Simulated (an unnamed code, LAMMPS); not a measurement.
# Elastic response of Cd23Hg13Se20S16 with crystalline order left by the classical run (72 atoms)

How stiff is Cd23Hg13Se20S16 with crystalline order left by the classical run (72 atoms)?

Method: Kohn-Sham DFT, PBE, PAW (set soft_1, large core), plane waves, in the unnamed code.

## (1) Starting point

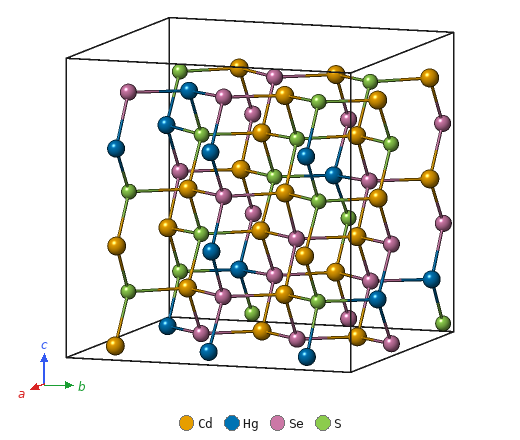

Start, viewed slightly off an axis; cadmium orange, mercury blue, selenium pink, sulfur green.

The cell holds 72 atoms: 23 Cd, 13 Hg, 20 Se and 16 S. Its edges and angles: a = 12.494 Å, b = 12.494 Å, c = 12.494 Å, α = 90.0°, β = 90.0°, γ = 90.0°. 72 atoms (23 Cd, 13 Hg, 20 Se, 16 S) placed at random at 6.2 g/cm³, melted at 2500 K for 10 ps at fixed volume with the Stillinger-Weber II-VI potential (Zhou et al., Phys. Rev. B 88, 085309 (2013)). Quenched from 2500 K to 500 K at 5 K/ps and fixed volume, held 5 ps, then minimised at fixed cell.

Limits known from the start: The quench rate of 5 K/ps far exceeds what a furnace or splat quench reaches, so expect more defects and frozen-in strain than in a real sample. The network of bonds at the start is that of the classical potential that made the cell, and needn't be the one that DFT or experiment would give. Only the Γ point is sampled. No spin–orbit coupling is included, so levels derived from the heavy atoms are approximate.

## (2) Single point at the start

The forces at the start show how far the geometry lies from a minimum of this functional.

Input file input.yaml:

```yaml
crystal:
  lattice:
    - [12.4941, 0.0, 0.0]
    - [0.0, 12.4941, 0.0]
    - [0.0, 0.0, 12.4941]
  atoms:
    - { symbol: Cd, position: [0.6785, 0.65177, 0.86424] }
    - { symbol: Cd, position: [0.67786, 0.65251, 0.5386] }
    - { symbol: Cd, position: [0.6795, 0.31024, 0.20418] }
    - { symbol: Cd, position: [0.43214, 0.4777, 0.37039] }
    - { symbol: Cd, position: [0.43005, 0.15077, 0.3638] }
    - { symbol: Cd, position: [0.18072, 0.31073, 0.87137] }
    - { symbol: Cd, position: [0.92524, 0.81135, 0.36922] }
    - { symbol: Cd, position: [0.43054, 0.81596, 0.36721] }
    - { symbol: Cd, position: [0.43354, 0.48189, 0.69768] }
    - { symbol: Cd, position: [0.6805, 0.98143, 0.53783] }
    - { symbol: Cd, position: [0.42634, 0.81605, 0.03175] }
    - { symbol: Cd, position: [0.93211, 0.14791, 0.03706] }
    - { symbol: Cd, position: [0.67409, 0.31063, 0.53422] }
    - { symbol: Cd, position: [0.68274, 0.65243, 0.20034] }
    - { symbol: Cd, position: [0.43315, 0.8162, 0.7049] }
    - { symbol: Cd, position: [0.67914, 0.97898, 0.86496] }
    - { symbol: Cd, position: [0.17626, 0.64883, 0.20554] }
    - { symbol: Cd, position: [0.1814, 0.98127, 0.87156] }
    - { symbol: Cd, position: [0.43013, 0.48168, 0.03523] }
    - { symbol: Cd, position: [0.18435, 0.6528, 0.86693] }
    - { symbol: Cd, position: [0.17965, 0.98126, 0.53392] }
    - { symbol: Cd, position: [0.18532, 0.31856, 0.53391] }
    - { symbol: Cd, position: [0.92225, 0.14912, 0.36965] }
    - { symbol: Hg, position: [0.92209, 0.8153, 0.70138] }
    - { symbol: Hg, position: [0.68741, 0.98154, 0.20048] }
    - { symbol: Hg, position: [0.18217, 0.64383, 0.52965] }
    - { symbol: Hg, position: [0.4323, 0.14665, 0.70699] }
    - { symbol: Hg, position: [0.93044, 0.48172, 0.70048] }
    - { symbol: Hg, position: [0.4225, 0.14703, 0.03405] }
    - { symbol: Hg, position: [0.17931, 0.30989, 0.19771] }
    - { symbol: Hg, position: [0.67494, 0.31405, 0.86278] }
    - { symbol: Hg, position: [0.17678, 0.98672, 0.19813] }
    - { symbol: Hg, position: [0.93114, 0.48555, 0.36889] }
    - { symbol: Hg, position: [0.934, 0.47696, 0.0336] }
    - { symbol: Hg, position: [0.92645, 0.14864, 0.69558] }
    - { symbol: Hg, position: [0.92586, 0.81951, 0.03273] }
    - { symbol: Se, position: [0.8026, 0.48185, 0.86733] }
    - { symbol: Se, position: [0.79952, 0.48106, 0.53493] }
    - { symbol: Se, position: [0.55479, 0.65036, 0.03341] }
    - { symbol: Se, position: [0.05833, 0.31419, 0.70092] }
    - { symbol: Se, position: [0.55681, 0.98302, 0.36717] }
    - { symbol: Se, position: [0.30711, 0.81414, 0.53582] }
    - { symbol: Se, position: [0.30745, 0.14851, 0.53508] }
    - { symbol: Se, position: [0.5535, 0.3124, 0.03503] }
    - { symbol: Se, position: [0.05552, 0.65058, 0.03389] }
    - { symbol: Se, position: [0.80383, 0.48066, 0.2007] }
    - { symbol: Se, position: [0.30258, 0.81693, 0.20107] }
    - { symbol: Se, position: [0.05447, 0.31462, 0.36814] }
    - { symbol: Se, position: [0.0565, 0.65076, 0.69951] }
    - { symbol: Se, position: [0.04976, 0.98146, 0.36777] }
    - { symbol: Se, position: [0.05503, 0.9808, 0.70245] }
    - { symbol: Se, position: [0.30422, 0.48042, 0.20317] }
    - { symbol: Se, position: [0.55585, 0.64845, 0.36822] }
    - { symbol: Se, position: [0.55485, 0.98194, 0.03432] }
    - { symbol: Se, position: [0.80482, 0.14756, 0.86749] }
    - { symbol: Se, position: [0.3062, 0.48098, 0.86642] }
    - { symbol: S, position: [0.05325, 0.64944, 0.36933] }
    - { symbol: S, position: [0.30609, 0.81736, 0.86735] }
    - { symbol: S, position: [0.55215, 0.31368, 0.69915] }
    - { symbol: S, position: [0.55412, 0.64989, 0.7016] }
    - { symbol: S, position: [0.79948, 0.14794, 0.53437] }
    - { symbol: S, position: [0.8066, 0.14819, 0.20139] }
    - { symbol: S, position: [0.05589, 0.31167, 0.03442] }
    - { symbol: S, position: [0.30432, 0.14792, 0.20055] }
    - { symbol: S, position: [0.05365, 0.98206, 0.03407] }
    - { symbol: S, position: [0.80706, 0.81524, 0.20092] }
    - { symbol: S, position: [0.55606, 0.98142, 0.70199] }
    - { symbol: S, position: [0.55455, 0.31288, 0.36768] }
    - { symbol: S, position: [0.30254, 0.14637, 0.86847] }
    - { symbol: S, position: [0.30938, 0.48168, 0.5339] }
    - { symbol: S, position: [0.80169, 0.8156, 0.53529] }
    - { symbol: S, position: [0.80133, 0.81549, 0.86737] }
kpoints:
  mp_grid: { grid: [1, 1, 1] }
hamiltonian:
  xc: pbe
  pseudopotentials: { kind: paw, core: large, paw: { folder: soft_1 } }
scf:
  occupations: { method: fermi_dirac, width: 0.025 }
output:
  forces: true
```

The run is started by

```
> dft run input.yaml --threads 8 --pin off --max-ram 15872MiB --backend cpu --events-out ev --progress --plain --runs-dir out
```

Numbers of over 12 decimals in the logs are rounded to 6 here.

The log of the run:

```text
[...]
Pseudopotentials: kind: paw
Pseudopotential: Cd, paw, valence charge 20, recommended cutoff 420 eV (normal), soft_1/Cd.paw
Pseudopotential: Hg, paw, valence charge 12, recommended cutoff 420 eV (normal), soft_1/Hg.paw#standard-large-core
Pseudopotential: Se, paw, valence charge 6, recommended cutoff 420 eV (normal), soft_1/Se.paw#standard-large-core
Pseudopotential: S, paw, valence charge 6, recommended cutoff 420 eV (normal), soft_1/S.paw
[...]
Crystal: 72 atoms, lattice volume = 1950.361 Å³
Basis set: ecut = 420 eV, 38089 PW (Γ), exchange–correlation on 180×180×180 points (8 copies of the dense FFT grid, shifted against one another)
Bands: 488, of which v1, the nominal top of the filled ones, is band 416 counted from 1 (415 counted from 0)
Symmetry: 1 space group operations
Space group: P1 (ITA 1), of the structure as read, at distance tolerance 1.2e-4 Å
k-points: 1
[...]
Initial density: superposition of atomic densities (chi_scale 0.1, normalization cell, long waves kept (reshape's long-wave potential 0.48 eV rms))
Initial wavefunctions: pseudopotential atomic-orbital guess
[...]
SCF iter   1: F=—  HF=-399034.747015 eV  |F-HF|=—  |Δ(HF+E_count)|=         —  Δρ=3.29e-2  dr2=5.85e1  ethr=3.10e-3  ⟨swp⟩=9.0  Hψ=2155  notcnv=0  defer=16
preconditioner: auto → LDOS  [metal: Δε(μ)=0.030 eV  Ē_g=10.344 eV  σ=0.025 eV  W_gap=0.29  n_scr=460 (ndim 8)  ℏωp=21.4 eV  f_vac=0.054  D(μ)=36.56/eV (n_scr^D=202)  β→1.0]
SCF iter   2: F=—  HF=-399035.752489 eV  |F-HF|=—  |Δ(HF+E_count)|=    1.01e0  Δρ=3.56e-2  dr2=6.59e1  ethr=3.10e-3  ⟨swp⟩=4.0  Hψ=1420  notcnv=0  defer=62
SCF iter   3: F=—  HF=-399022.682087 eV  |F-HF|=—  |Δ(HF+E_count)|=    1.31e1  Δρ=9.51e-3  dr2=6.01e0  ethr=3.10e-3  ⟨swp⟩=3.0  Hψ=869  notcnv=0  defer=62
SCF iter   4: F=—  HF=-399021.447605 eV  |F-HF|=—  |Δ(HF+E_count)|=    1.23e0  Δρ=4.04e-3  dr2=6.70e-1  ethr=7.23e-4  ⟨swp⟩=3.0  Hψ=752  notcnv=0  defer=62
SCF iter   5: F=—  HF=-399021.362099 eV  |F-HF|=—  |Δ(HF+E_count)|=   8.55e-2  Δρ=1.44e-3  dr2=1.51e-1  ethr=8.06e-5  ⟨swp⟩=3.0  Hψ=747  notcnv=0  defer=56
automatic band count: iteration 5 solves 482 bands in place of 488: the levels show a gap, and the empty bands left out lie too high to hold charge; the band table lists the bands solved (type scf.n_extra_bands for more)
SCF iter   6: F=—  HF=-399021.333821 eV  |F-HF|=—  |Δ(HF+E_count)|=   2.83e-2  Δρ=5.14e-4  dr2=1.86e-2  ethr=1.82e-5  ⟨swp⟩=3.0  Hψ=760  notcnv=0  defer=56
SCF iter   7: F=—  HF=-399021.330702 eV  |F-HF|=—  |Δ(HF+E_count)|=   3.12e-3  Δρ=2.17e-4  dr2=4.82e-3  ethr=2.24e-6  ⟨swp⟩=4.0  Hψ=928  notcnv=0  defer=56
[...]
SCF iter  13: F=—  HF=-399021.334307 eV  |F-HF|=—  |Δ(HF+E_count)|=   1.18e-7  Δρ=1.50e-6  dr2=1.58e-7  ethr=8.84e-11  ⟨swp⟩=3.0  Hψ=728  notcnv=0  defer=56
SCF iter  14: F=-399021.334307 eV  HF=-399021.334307 eV  |F-HF|=3.07e-8  |Δ(HF+E_count)|=   2.31e-8  Δρ=6.75e-7  dr2=3.56e-8  ethr=1.20e-11  ⟨swp⟩=4.0  Hψ=1603  notcnv=0
SCF 1 converged in 14 iterations: F = -399021.334307 eV  dr2 = 3.56e-8
[...]
SCF converged after 14 iterations
Free energy (F): -399021.334307 eV
Harris-Foulkes:  -399021.334307 eV  (|F-HF|=3.07e-8)
Internal energy: -399021.276153 eV  (E = F + TS)
E sigma→0 (E₀):  -399021.305230 eV
Entropy (-TS):   -0.058154 eV (-0.808 meV/atom)
Fermi energy:    6.634464 eV
--- Per-component energies (eV) ---
[...]
Σ components = -399021.334307   (vs F -399021.334307, Δ=0.00e0)
--- Forces (eV/Å), atoms counted from 1 ---
  atom   1  Cd     0.00341865     0.11974646    -0.14105461
  atom   2  Cd     0.01925072     0.15837351     0.16717137
  atom   3  Cd     0.00790487    -0.15187502     0.14407054
  atom   4  Cd     0.02534043    -0.13926089     0.10078055
[...]
atom  72  S     -0.05132240    -0.01999199     0.03227193
  max |Σ_I F_I| component: 5.29e-5 eV/Å
```

Wall time 15 s (8 threads of AMD EPYC 7B13 (Zen 3), shared host); peak memory 2.9 GiB.

The column dr2 measures how far the density is from self-consistency, as an energy; F and HF (Harris–Foulkes) agree once it is small.

The program notes that potentials were chosen by core size.

The r.m.s. force at the start is 0.077 eV/Å.

## (3) Cell and atoms relaxed

The cell is relaxed with the atoms, since the starting lattice needn't suit this functional.

Input file input.yaml:

```yaml
crystal:
  lattice:
    - [12.4941, 0.0, 0.0]
    - [0.0, 12.4941, 0.0]
    - [0.0, 0.0, 12.4941]
  atoms:
    [... the 72 atom lines of step 2 ...]
kpoints:
  mp_grid: { grid: [1, 1, 1] }
hamiltonian:
  xc: pbe
  pseudopotentials: { kind: paw, core: large, paw: { folder: soft_1 } }
scf:
  occupations: { method: fermi_dirac, width: 0.025 }
output:
  forces: true
relax:
  f_tol: 0.05
  max_steps: 150
  cell: {}
```

The log of the run:

```text
[...]
Crystal: 72 atoms, lattice volume = 1950.361 Å³
Basis set: ecut = 420 eV, 38089 PW (Γ), exchange–correlation on 180×180×180 points (8 copies of the dense FFT grid, shifted against one another)
Bands: 500, of which v1, the nominal top of the filled ones, is band 416 counted from 1 (415 counted from 0)
Symmetry: 1 space group operations
[...]
k-points: 1
[...]
SCF iter   1: F=—  HF=-399034.743775 eV  |F-HF|=—  |Δ(HF+E_count)|=         —  Δρ=3.29e-2  dr2=5.85e1  ethr=3.10e-3  ⟨swp⟩=7.0  Hψ=1934  notcnv=0  defer=53
[...]
SCF iter  14: F=-399021.334307 eV  HF=-399021.334307 eV  |F-HF|=3.12e-8  |Δ(HF+E_count)|=   2.36e-8  Δρ=6.78e-7  dr2=3.59e-8  ethr=1.20e-11  ⟨swp⟩=4.0  Hψ=1621  notcnv=0
SCF 1 converged in 14 iterations: F = -399021.334307 eV  dr2 = 3.59e-8
[...]
relax step   1: F+E_penalty+E_count = -399021.33430695 eV  Δ(F+E_penalty+E_count) = +0.000e0 eV  max|allowed force component| = 1.764e-1 eV/Å  Δτ_max = 0.0000 Å  P = +2.669 GPa  Ω = 1950.361 Å³  (14 SCF iters, dr2 threshold 1.00e-7 eV, accepted)
[...]
relax step   2: F+E_penalty+E_count = -399022.59203897 eV  Δ(F+E_penalty+E_count) = -1.258e0 eV  max|allowed force component| = 1.284e-1 eV/Å  Δτ_max = 0.0606 Å  P = -0.995 GPa  Ω = 2100.833 Å³  energy of the carried Pulay correction = -2.386e-2 eV  (9 SCF iters, dr2 threshold 7.20e-6 eV, accepted)
[...]
relax step   3: F+E_penalty+E_count = -399022.81980466 eV  Δ(F+E_penalty+E_count) = -2.278e-1 eV  max|allowed force component| = 6.132e-2 eV/Å  Δτ_max = 0.0283 Å  P = -0.167 GPa  Ω = 2058.648 Å³  energy of the carried Pulay correction = -1.746e-2 eV  (7 SCF iters, dr2 threshold 3.70e-6 eV, accepted)
[...]
relax step   4: F+E_penalty+E_count = -399022.83789056 eV  Δ(F+E_penalty+E_count) = -1.809e-2 eV  max|allowed force component| = 1.774e-2 eV/Å  Δτ_max = 0.0186 Å  P = -0.006 GPa  Ω = 2050.431 Å³  energy of the carried Pulay correction = -1.619e-2 eV  (8 SCF iters, dr2 threshold 2.35e-7 eV, accepted)
[...]
relax step   5: F+E_penalty+E_count = -399022.85109505 eV  Δ(F+E_penalty+E_count) = -1.320e-2 eV  max|allowed force component| = 1.781e-2 eV/Å  Δτ_max = 0.0000 Å  P = -0.013 GPa  Ω = 2050.431 Å³  stress off target by 1.77e-2 GPa  SCF on the basis re-selected at this cell (its energy is not comparable with the rows above)  (8 SCF iters)
basis re-selected at this cell: Δ(F+E_penalty+E_count) = -1.320e-2 eV, ΔP = -0.007 GPa vs the last step (what re-selecting the basis moved, of the pressure what is left beyond the Pulay correction that the steps carried, after the strain that the cell walked since its last selection, [...]
SCF converged after 8 iterations
Free energy (F): -399022.851095 eV
[...]
Internal energy: -399022.779279 eV  (E = F + TS)
E sigma→0 (E₀):  -399022.815187 eV
Entropy (-TS):   -0.071816 eV (-0.997 meV/atom)
Fermi energy:    5.888527 eV
[...]
--- Forces (eV/Å), atoms counted from 1 ---
  atom   1  Cd    -0.00429213     0.00081993    -0.00486193
  atom   2  Cd    -0.00610630     0.00148879    -0.00255121
  atom   3  Cd    -0.00206703    -0.00025882     0.00285409
  atom   4  Cd     0.00157498    -0.00211039     0.00797493
  atom   5  Cd     0.00136104     0.00187046    -0.00430916
  atom   6  Cd     0.00555479    -0.00622820     0.00188237
  atom   7  Cd    -0.01006354     0.00077747    -0.01031157
  atom   8  Cd     0.00014678     0.00138369     0.00187901
  atom   9  Cd     0.01087729    -0.00649774    -0.00518086
  atom  10  Cd     0.00131603    -0.00149977     0.00248290
  atom  11  Cd    -0.00832381    -0.00129994    -0.00695595
  atom  12  Cd     0.00672030    -0.00387235    -0.00165489
  atom  13  Cd    -0.01311744    -0.00231948    -0.00205370
  atom  14  Cd     0.00536703     0.00370156     0.00433811
[...]
atom  71  S      0.00503758     0.00532030     0.00239369
  atom  72  S      0.00440748     0.00852815     0.00264194
  max |Σ_I F_I| component: 2.23e-6 eV/Å
--- Stress (GPa, compression-positive) ---
       -0.009748       0.004651       0.002618
        0.004651      -0.011263       0.000610
        0.002618       0.000610      -0.016672
  P = ⅓ Tr σ = -0.0126 GPa (-0.126 kbar)
--- Relaxed structure (4 steps of the walk, 4 accepted, 1 SCFs on fresh bases) ---
  F+E_penalty+E_count = -399022.85109505 eV   max|allowed force component| = 1.781e-2 eV/Å   (the final SCF, on the basis selected at the relaxed cell)
  cell:  # Å, volume = 2050.4313 Å³
    - [11.918415, -0.00518696, 0.010548]
    - [-0.00518696, 13.119420, -0.00138268]
    - [0.010548, -0.00138268, 13.113314]
  atoms:
    - { symbol: Cd, position: [0.678821, 0.654827, 0.862021] }
    - { symbol: Cd, position: [0.676195, 0.655500, 0.541359] }
    - { symbol: Cd, position: [0.680709, 0.307815, 0.206401] }
    - { symbol: Cd, position: [0.435437, 0.475402, 0.370574] }
[...]
- { symbol: S, position: [0.802352, 0.815628, 0.866423] }
```

Run time: 64 s. Hardware: 8 threads; peak memory 3 GiB; 7.8 min of CPU time.

The relaxation converged after 4 steps, with a largest force component of 0.018 eV/Å.

## (4) Single point at the relaxed geometry

One more single point at the end of the walk gives the fuller output and checks the residual forces.

Input file input.yaml:

```yaml
crystal:
  lattice:
    - [11.91842, -0.00519, 0.01055]
    - [-0.00519, 13.11942, -0.00138]
    - [0.01055, -0.00138, 13.11331]
  atoms:
    - { symbol: Cd, position: [0.67882, 0.65483, 0.86202] }
    - { symbol: Cd, position: [0.67619, 0.6555, 0.54136] }
    - { symbol: Cd, position: [0.68071, 0.30782, 0.2064] }
    - { symbol: Cd, position: [0.43544, 0.4754, 0.37057] }
    - { symbol: Cd, position: [0.42941, 0.15182, 0.36014] }
    - { symbol: Cd, position: [0.18289, 0.30833, 0.87292] }
    [... 60 atom lines left out ...]
    - { symbol: S, position: [0.5561, 0.97945, 0.70228] }
    - { symbol: S, position: [0.5554, 0.31162, 0.36742] }
    - { symbol: S, position: [0.30316, 0.14452, 0.8688] }
    - { symbol: S, position: [0.31292, 0.48143, 0.53324] }
    - { symbol: S, position: [0.79994, 0.8162, 0.53435] }
    - { symbol: S, position: [0.80235, 0.81563, 0.86642] }
kpoints:
  mp_grid: { grid: [1, 1, 1] }
hamiltonian:
  xc: pbe
  pseudopotentials: { kind: paw, core: large, paw: { folder: soft_1 } }
scf:
  occupations: { method: fermi_dirac, width: 0.025 }
output:
  forces: true
  stress: true
  populations: true
  dos:
    method: { smearing: { sigma: 0.08 } }
    de: 0.1
    projected: { site_lists: { Cd: [Cd], Hg: [Hg], S: [S], Se: [Se] } }
  eigenvalues: true
  write_density: true
  write_potential: true
  volumetric_format: npy
```

The log of the run:

```text
[...]
Crystal: 72 atoms, lattice volume = 2050.431 Å³
Basis set: ecut = 420 eV, 40029 PW (Γ), exchange–correlation on 160×180×180 points (8 copies of the dense FFT grid, shifted against one another)
Bands: 500, of which v1, the nominal top of the filled ones, is band 416 counted from 1 (415 counted from 0)
Symmetry: 1 space group operations
[...]
k-points: 1
[...]
SCF iter   1: F=—  HF=-399035.259417 eV  |F-HF|=—  |Δ(HF+E_count)|=         —  Δρ=3.18e-2  dr2=5.37e1  ethr=3.10e-3  ⟨swp⟩=7.0  Hψ=1945  notcnv=0  defer=49
[...]
SCF iter  13: F=-399022.851096 eV  HF=-399022.851096 eV  |F-HF|=8.29e-8  |Δ(HF+E_count)|=   8.70e-8  Δρ=1.16e-6  dr2=9.64e-8  ethr=1.20e-11  ⟨swp⟩=23.0  Hψ=4910  notcnv=0
SCF 1 converged in 13 iterations: F = -399022.851096 eV  dr2 = 9.64e-8
[...]
SCF converged after 13 iterations
Free energy (F): -399022.851096 eV
[...]
Internal energy: -399022.779276 eV  (E = F + TS)
E sigma→0 (E₀):  -399022.815186 eV
Entropy (-TS):   -0.071820 eV (-0.998 meV/atom)
Fermi energy:    5.888524 eV
[...]
--- Forces (eV/Å), atoms counted from 1 ---
  atom   1  Cd    -0.00401187     0.00068488    -0.00498223
  atom   2  Cd    -0.00586522     0.00152088    -0.00259633
  atom   3  Cd    -0.00212499    -0.00051909     0.00295054
  atom   4  Cd     0.00135264    -0.00218353     0.00823303
  atom   5  Cd     0.00109971     0.00220686    -0.00402373
  atom   6  Cd     0.00551154    -0.00614122     0.00202990
  atom   7  Cd    -0.01004892     0.00094085    -0.01020467
  atom   8  Cd     0.00036883     0.00167345     0.00187479
  atom   9  Cd     0.01063001    -0.00634986    -0.00542845
  atom  10  Cd     0.00119215    -0.00115730     0.00276918
  atom  11  Cd    -0.00851347    -0.00108351    -0.00663802
  atom  12  Cd     0.00653726    -0.00366710    -0.00176816
  atom  13  Cd    -0.01307113    -0.00213568    -0.00186424
  atom  14  Cd     0.00546168     0.00369891     0.00445675
[...]
atom  71  S      0.00490453     0.00477920     0.00222077
  atom  72  S      0.00461516     0.00863753     0.00278540
  max |Σ_I F_I| component: 3.41e-5 eV/Å
--- Stress (GPa, compression-positive) ---
       -0.009752       0.004587       0.002731
        0.004587      -0.011217       0.000608
        0.002731       0.000608      -0.016692
  P = ⅓ Tr σ = -0.0126 GPa (-0.126 kbar)
--- Band table (eV) ---
[...]
--- Löwdin populations: 72 sites ---
  site symbol       q [e]
     0     Cd     18.7551
     1     Cd     18.7556
     2     Cd     18.7566
[...]
71      S      6.9853
  spilling = 0.008143 (of n_electrons = 832.000000)
```

Run time: 22 s. Hardware: 8 threads; peak memory 3.1 GiB.

Numbers from this run:

| Property | Result |
| --- | --- |
| free energy | -399022.8511 eV |
| free energy per atom | -5541.9840 eV/atom |
| SCF cycles | 13 |
| pressure | -0.01255 GPa |
| r.m.s. force component | 0.00609 eV/Å |
| longest force | 0.01953 eV/Å |
| Fermi energy | 5.889 eV |
| levels partly filled by over 2 per cent | 4 |
| spilling of the projection | 0.008143 |

(Continued in part 2 of 3.)

[Logs are printed without paths, hosts, clocks, repeated set-up lines and the standing remarks that a program may print on its own settings, such as how far it seeks lower states.]

[Hosts, paths, dates, database ids (printed as entryN), source tags and the programs' standing remarks are cut or masked in the printed files.]
